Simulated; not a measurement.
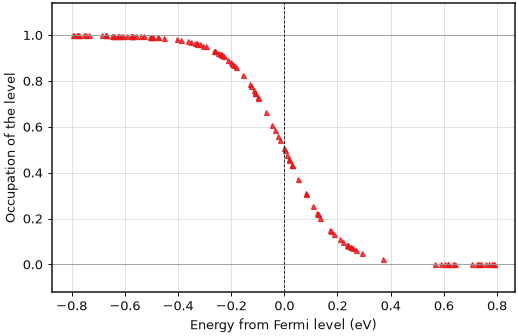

Occupations of the one-electron levels of the k mesh against their energy, from a run on FeSi, space group P2_13 (No. 198), 8 atoms in the cell, with the program.

**Which smearing scheme was used (Fermi-Dirac, Gaussian, Methfessel-Paxton or cold), and about what width?**

Fermi-Dirac smearing with a width of 0.1 eV. The occupations stay between 0 and 1 and have long exponential tails; the slope at the Fermi level is 1/(4 × width).

Time and hardware: the run behind this (8 atoms in its input) took 27 s of wall time on one thread of Intel Xeon 6975P-C (Granite Rapids). The host was shared, and the program was a development build.
